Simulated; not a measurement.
# Cs2S (Pnma): the host for defect calculations, part 2 of 3

Aim: the runs on the perfect crystal Cs2S (Pnma) that a defect calculation needs first.

Plane-wave PAW DFT, LDA; single point of the host's primitive cell on a dense mesh (the session's first sound run).

So far: The starting structure; Primitive cell on a dense mesh; Self-consistent run.

### 4. Defect free supercell relaxed from its symmetric sites

This cell, the one that will hold the defects, is built from the relaxed host. Its coarser k-points can move the atoms a little, so it is relaxed from the symmetric sites, as the reference for the test of stability.

This step: plane-wave PAW DFT, LDA; relaxation of the defect-free supercell from its symmetric sites.

File pristine.symmetric/input.yaml:

```yaml
crystal:
  lattice:
    - [-8.2428209635, 5.1862888745, 10.1080325868]
    - [8.2428209635, -5.1862888745, 10.1080325868]
    - [8.2428209635, 5.1862888745, -10.1080325868]
  atoms:
    - { symbol: Cs, position: [0.03741268, 0.3976865532, 0.1102738732] }
    - { symbol: Cs, position: [0.03741268, 0.8976865532, 0.6102738732] }
    - { symbol: Cs, position: [0.53741268, 0.3976865532, 0.6102738732] }
    - { symbol: Cs, position: [0.53741268, 0.8976865532, 0.1102738732] }
    - { symbol: Cs, position: [0.46258732, 0.1023134468, 0.8897261268] }
    - { symbol: Cs, position: [0.46258732, 0.6023134468, 0.3897261268] }
    - { symbol: Cs, position: [0.96258732, 0.1023134468, 0.3897261268] }
    - { symbol: Cs, position: [0.96258732, 0.6023134468, 0.8897261268] }
    - { symbol: Cs, position: [0.46258732, 0.0728611932, 0.3602738732] }
    - { symbol: Cs, position: [0.46258732, 0.5728611932, 0.8602738732] }
    - { symbol: Cs, position: [0.96258732, 0.0728611932, 0.8602738732] }
    - { symbol: Cs, position: [0.96258732, 0.5728611932, 0.3602738732] }
    - { symbol: Cs, position: [0.03741268, 0.4271388068, 0.6397261268] }
    - { symbol: Cs, position: [0.03741268, 0.9271388068, 0.1397261268] }
    - { symbol: Cs, position: [0.53741268, 0.4271388068, 0.1397261268] }
    - { symbol: Cs, position: [0.53741268, 0.9271388068, 0.6397261268] }
    - { symbol: Cs, position: [0.3388394547, 0.1406471766, 0.5518077219] }
    - { symbol: Cs, position: [0.3388394547, 0.6406471766, 0.0518077219] }
    - { symbol: Cs, position: [0.8388394547, 0.1406471766, 0.0518077219] }
    - { symbol: Cs, position: [0.8388394547, 0.6406471766, 0.5518077219] }
    - { symbol: Cs, position: [0.1611605453, 0.3593528234, 0.4481922781] }
    - { symbol: Cs, position: [0.1611605453, 0.8593528234, 0.9481922781] }
    - { symbol: Cs, position: [0.6611605453, 0.3593528234, 0.9481922781] }
    - { symbol: Cs, position: [0.6611605453, 0.8593528234, 0.4481922781] }
    - { symbol: Cs, position: [0.1611605453, 0.2129682672, 0.8018077219] }
    - { symbol: Cs, position: [0.1611605453, 0.7129682672, 0.3018077219] }
    - { symbol: Cs, position: [0.6611605453, 0.2129682672, 0.3018077219] }
    - { symbol: Cs, position: [0.6611605453, 0.7129682672, 0.8018077219] }
    - { symbol: Cs, position: [0.3388394547, 0.2870317328, 0.1981922781] }
    - { symbol: Cs, position: [0.3388394547, 0.7870317328, 0.6981922781] }
    - { symbol: Cs, position: [0.8388394547, 0.2870317328, 0.6981922781] }
    - { symbol: Cs, position: [0.8388394547, 0.7870317328, 0.1981922781] }
    - { symbol: S, position: [0.1811960219, 0.4351406686, 0.0039446467] }
    - { symbol: S, position: [0.1811960219, 0.9351406686, 0.5039446467] }
    - { symbol: S, position: [0.6811960219, 0.4351406686, 0.5039446467] }
    - { symbol: S, position: [0.6811960219, 0.9351406686, 0.0039446467] }
    - { symbol: S, position: [0.3188039781, 0.0648593314, 0.9960553533] }
    - { symbol: S, position: [0.3188039781, 0.5648593314, 0.4960553533] }
    - { symbol: S, position: [0.8188039781, 0.0648593314, 0.4960553533] }
    - { symbol: S, position: [0.8188039781, 0.5648593314, 0.9960553533] }
    - { symbol: S, position: [0.3188039781, 0.3227486248, 0.7539446467] }
    - { symbol: S, position: [0.3188039781, 0.8227486248, 0.2539446467] }
    - { symbol: S, position: [0.8188039781, 0.3227486248, 0.2539446467] }
    - { symbol: S, position: [0.8188039781, 0.8227486248, 0.7539446467] }
    - { symbol: S, position: [0.1811960219, 0.1772513752, 0.2460553533] }
    - { symbol: S, position: [0.1811960219, 0.6772513752, 0.7460553533] }
    - { symbol: S, position: [0.6811960219, 0.1772513752, 0.7460553533] }
    - { symbol: S, position: [0.6811960219, 0.6772513752, 0.2460553533] }
basis:
  ecutwfc: 700
  xc_grid: 2
hamiltonian:
  xc: lda
kpoints:
  mp_grid: { grid: [1, 1, 1] }
scf:
  occupations: { method: fermi_dirac, width: 0.01 }
  max_iter: 80
output:
  forces: true
relax:
  f_tol: 0.01
  max_steps: 60
  escape_saddle: false
checkpoint:
  write: "../pristine.symmetric.run"
  compress: false
  write_wavefunctions: false
  write_every: 100000
```

Run with:

```sh
$ dft run input.yaml --threads 4 --pin off --max-ram 7536MiB --backend cpu --events-out ev --progress --plain --runs-dir out
```

Numbers of over 12 decimals in the logs are rounded to 6 here.

What it wrote:

```text
[... repeated set-up lines and file paths are left out, and long positions are rounded to six places ...]
[...]
Crystal: 48 atoms, lattice volume = 1728.459 Å³
Basis set: ecut = 700 eV, 72715 PW (Γ), exchange–correlation on 250×250×250 points (8 copies of the dense FFT grid, shifted against one another)
Bands: 240, of which v1, the nominal top of the filled ones, is band 192 counted from 1 (191 counted from 0)
Symmetry: 32 space group operations
[...]
k-points: 1
[...]
SCF iter   1: F=—  HF=-190122.570447 eV  |F-HF|=—  |Δ(HF+E_count)|=         —  Δρ=4.58e-3  dr2=5.80e-1  ethr=1.77e-3  ⟨swp⟩=9.0  Hψ=1193  notcnv=0  defer=29
[...]
SCF iter   6: F=-190122.412108 eV  HF=-190122.412108 eV  |F-HF|=1.52e-8  |Δ(HF+E_count)|=   4.50e-6  Δρ=2.74e-6  dr2=1.91e-7  ethr=6.51e-10  ⟨swp⟩=4.0  Hψ=787  notcnv=0
SCF 1 converged in 6 iterations: F = -190122.412108 eV  dr2 = 1.91e-7
[...]
relax step   1: F+E_penalty+E_count = -190122.41210820 eV  Δ(F+E_penalty+E_count) = +0.000e0 eV  max|allowed force component| = 2.941e-2 eV/Å  Δτ_max = 0.0000 Å  (6 SCF iters, dr2 threshold 2.50e-6 eV, accepted)
[... the SCF cycles and remarks between the steps are left out from here to the last step ...]
relax step   2: F+E_penalty+E_count = -190122.41904107 eV  Δ(F+E_penalty+E_count) = -6.933e-3 eV  max|allowed force component| = 1.206e-2 eV/Å  Δτ_max = 0.0099 Å  (6 SCF iters, accepted)
SCF iter   1: F=—  HF=-190122.420703 eV  |F-HF|=—  |Δ(HF+E_count)|=         —  Δρ=1.63e-4  dr2=5.32e-4  ethr=1.80e-6  ⟨swp⟩=6.0  Hψ=547  notcnv=0  defer=40
[...]
SCF iter   5: F=-190122.420573 eV  HF=-190122.420573 eV  |F-HF|=7.83e-9  |Δ(HF+E_count)|=   4.55e-8  Δρ=1.16e-6  dr2=4.04e-8  ethr=2.60e-11  ⟨swp⟩=4.0  Hψ=820  notcnv=0
SCF 3 converged in 5 iterations: F = -190122.420573 eV  dr2 = 4.04e-8
relax step   3: F+E_penalty+E_count = -190122.42057323 eV  Δ(F+E_penalty+E_count) = -1.532e-3 eV  max|allowed force component| = 3.530e-3 eV/Å  Δτ_max = 0.0084 Å  (5 SCF iters, accepted)
SCF converged after 5 iterations
Free energy (F): -190122.420573 eV
[...]
Internal energy: -190122.420573 eV  (E = F + TS)
E sigma→0 (E₀):  -190122.420573 eV
Fermi energy:    6.854393 eV
[...]
--- Forces (eV/Å), atoms counted from 1 ---
  atom   1  Cs     0.00252573     0.00000000     0.00131074
  atom   2  Cs     0.00252573     0.00000000     0.00131074
  atom   3  Cs     0.00252573     0.00000000     0.00131074
  atom   4  Cs     0.00252573     0.00000000     0.00131074
  atom   5  Cs    -0.00252573     0.00000000    -0.00131074
  atom   6  Cs    -0.00252573     0.00000000    -0.00131074
  atom   7  Cs    -0.00252573     0.00000000    -0.00131074
  atom   8  Cs    -0.00252573    -0.00000000    -0.00131074
  atom   9  Cs     0.00252573     0.00000000    -0.00131074
  atom  10  Cs     0.00252573     0.00000000    -0.00131074
  atom  11  Cs     0.00252573     0.00000000    -0.00131074
  atom  12  Cs     0.00252573    -0.00000000    -0.00131074
  atom  13  Cs    -0.00252573     0.00000000     0.00131074
  atom  14  Cs    -0.00252573     0.00000000     0.00131074
  atom  15  Cs    -0.00252573    -0.00000000     0.00131074
  atom  16  Cs    -0.00252573     0.00000000     0.00131074
  atom  17  Cs    -0.00029570     0.00000000    -0.00078931
  atom  18  Cs    -0.00029570     0.00000000    -0.00078931
  atom  19  Cs    -0.00029570    -0.00000000    -0.00078931
  atom  20  Cs    -0.00029570    -0.00000000    -0.00078931
  atom  21  Cs     0.00029570     0.00000000     0.00078931
  atom  22  Cs     0.00029570     0.00000000     0.00078931
  atom  23  Cs     0.00029570    -0.00000000     0.00078931
  atom  24  Cs     0.00029570    -0.00000000     0.00078931
  atom  25  Cs    -0.00029570    -0.00000000     0.00078931
  atom  26  Cs    -0.00029570     0.00000000     0.00078931
  atom  27  Cs    -0.00029570    -0.00000000     0.00078931
  atom  28  Cs    -0.00029570    -0.00000000     0.00078931
  atom  29  Cs     0.00029570     0.00000000    -0.00078931
  atom  30  Cs     0.00029570     0.00000000    -0.00078931
  atom  31  Cs     0.00029570    -0.00000000    -0.00078931
  atom  32  Cs     0.00029570     0.00000000    -0.00078931
  atom  33  S      0.00353002    -0.00000000    -0.00122869
  atom  34  S      0.00353002    -0.00000000    -0.00122869
  atom  35  S      0.00353002    -0.00000000    -0.00122869
  atom  36  S      0.00353002     0.00000000    -0.00122869
  atom  37  S     -0.00353002    -0.00000000     0.00122869
  atom  38  S     -0.00353002     0.00000000     0.00122869
  atom  39  S     -0.00353002     0.00000000     0.00122869
  atom  40  S     -0.00353002    -0.00000000     0.00122869
  atom  41  S      0.00353002     0.00000000     0.00122869
  atom  42  S      0.00353002     0.00000000     0.00122869
  atom  43  S      0.00353002     0.00000000     0.00122869
  atom  44  S      0.00353002     0.00000000     0.00122869
  atom  45  S     -0.00353002    -0.00000000    -0.00122869
  atom  46  S     -0.00353002     0.00000000    -0.00122869
  atom  47  S     -0.00353002     0.00000000    -0.00122869
  atom  48  S     -0.00353002    -0.00000000    -0.00122869
  max |Σ_I F_I| component: 2.82e-18 eV/Å
--- Relaxed structure (3 steps of the walk, 3 accepted, 0 SCFs on fresh bases) ---
  F+E_penalty+E_count = -190122.42057323 eV   max|allowed force component| = 3.530e-3 eV/Å
  atoms:
    - { symbol: Cs, position: [0.038213, 0.398996, 0.110784] }
    - { symbol: Cs, position: [0.038213, 0.898996, 0.610784] }
    - { symbol: Cs, position: [0.538213, 0.398996, 0.610784] }
    - { symbol: Cs, position: [0.538213, 0.898996, 0.110784] }
    - { symbol: Cs, position: [0.461787, 0.101004, 0.889216] }
    - { symbol: Cs, position: [0.461787, 0.601004, 0.389216] }
    - { symbol: Cs, position: [0.961787, 0.101004, 0.389216] }
    - { symbol: Cs, position: [0.961787, 0.601004, 0.889216] }
    - { symbol: Cs, position: [0.461787, 0.072571, 0.360784] }
    - { symbol: Cs, position: [0.461787, 0.572571, 0.860784] }
    - { symbol: Cs, position: [0.961787, 0.072571, 0.860784] }
    - { symbol: Cs, position: [0.961787, 0.572571, 0.360784] }
    - { symbol: Cs, position: [0.038213, 0.427429, 0.639216] }
    - { symbol: Cs, position: [0.038213, 0.927429, 0.139216] }
    - { symbol: Cs, position: [0.538213, 0.427429, 0.139216] }
    - { symbol: Cs, position: [0.538213, 0.927429, 0.639216] }
    - { symbol: Cs, position: [0.338422, 0.140982, 0.552559] }
    - { symbol: Cs, position: [0.338422, 0.640982, 0.052559] }
    - { symbol: Cs, position: [0.838422, 0.140982, 0.052559] }
    - { symbol: Cs, position: [0.838422, 0.640982, 0.552559] }
    - { symbol: Cs, position: [0.161578, 0.359018, 0.447441] }
    - { symbol: Cs, position: [0.161578, 0.859018, 0.947441] }
    - { symbol: Cs, position: [0.661578, 0.359018, 0.947441] }
    - { symbol: Cs, position: [0.661578, 0.859018, 0.447441] }
    - { symbol: Cs, position: [0.161578, 0.214137, 0.802559] }
    - { symbol: Cs, position: [0.161578, 0.714137, 0.302559] }
    - { symbol: Cs, position: [0.661578, 0.214137, 0.302559] }
    - { symbol: Cs, position: [0.661578, 0.714137, 0.802559] }
    - { symbol: Cs, position: [0.338422, 0.285863, 0.197441] }
    - { symbol: Cs, position: [0.338422, 0.785863, 0.697441] }
    - { symbol: Cs, position: [0.838422, 0.285863, 0.697441] }
    - { symbol: Cs, position: [0.838422, 0.785863, 0.197441] }
    - { symbol: S, position: [0.181675, 0.435156, 0.003481] }
    - { symbol: S, position: [0.181675, 0.935156, 0.503481] }
    - { symbol: S, position: [0.681675, 0.435156, 0.503481] }
    - { symbol: S, position: [0.681675, 0.935156, 0.003481] }
    - { symbol: S, position: [0.318325, 0.064844, 0.996519] }
    - { symbol: S, position: [0.318325, 0.564844, 0.496519] }
    - { symbol: S, position: [0.818325, 0.064844, 0.496519] }
    - { symbol: S, position: [0.818325, 0.564844, 0.996519] }
    - { symbol: S, position: [0.318325, 0.321807, 0.753481] }
    - { symbol: S, position: [0.318325, 0.821807, 0.253481] }
    - { symbol: S, position: [0.818325, 0.321807, 0.253481] }
    - { symbol: S, position: [0.818325, 0.821807, 0.753481] }
    - { symbol: S, position: [0.181675, 0.178193, 0.246519] }
    - { symbol: S, position: [0.181675, 0.678193, 0.746519] }
    - { symbol: S, position: [0.681675, 0.178193, 0.746519] }
    - { symbol: S, position: [0.681675, 0.678193, 0.246519] }
```

It took 22 s on 4 threads of Intel Xeon 6975P-C (Granite Rapids), shared host; peak memory 3 GiB.

Step by step:

```
step  energy less that of the first step (eV)  largest force component (eV/Å)
   1                                   0.0000                          0.0294
   2                                  -0.0069                          0.0121
   3                                  -0.0085                          0.0035
```

Forces are held to the 32 operations that the run works with; a distortion that breaks them can't arise in this run.

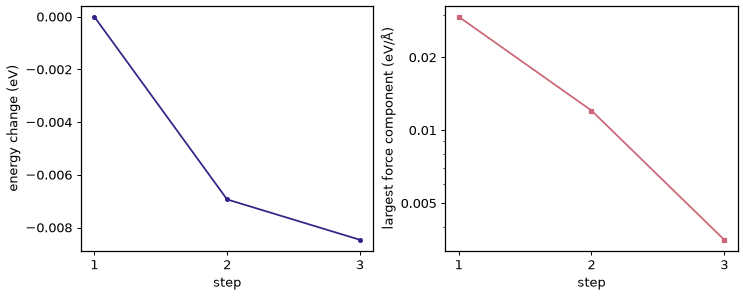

Energy and largest force along the relaxation.

The atoms that moved most (Å):

```
atom      dx     dy      dz  length
 Cs4   0.008  0.000   0.016   0.018
 Cs3   0.008  0.000   0.016   0.018
Cs15  -0.008  0.000   0.016   0.018
 Cs8  -0.008  0.000  -0.016   0.018
 Cs5  -0.008  0.000  -0.016   0.018
 Cs6  -0.008  0.000  -0.016   0.018
 Cs7  -0.008  0.000  -0.016   0.018
 Cs9   0.008  0.000  -0.016   0.018
```

(Part 2 of 3 ends here.)

[Logs are printed without paths, hosts, clocks, repeated set-up lines and the standing remarks that a program may print on its own settings, such as how far it seeks lower states.]

[Hosts, paths, dates, database ids (printed as entryN), source tags and the programs' standing remarks are cut or masked in the printed files.]

[Runs of the host that timed out are not shown.]

[For some hosts the program warned that the k-mesh of the response run may be too coarse for force constants and the static dielectric constant; such warnings are not always shown.]

[The program warned that the k-mesh of a response run behind this text may be too coarse: force constants, and the static dielectric constant and all else formed from them, are not shown converged.]
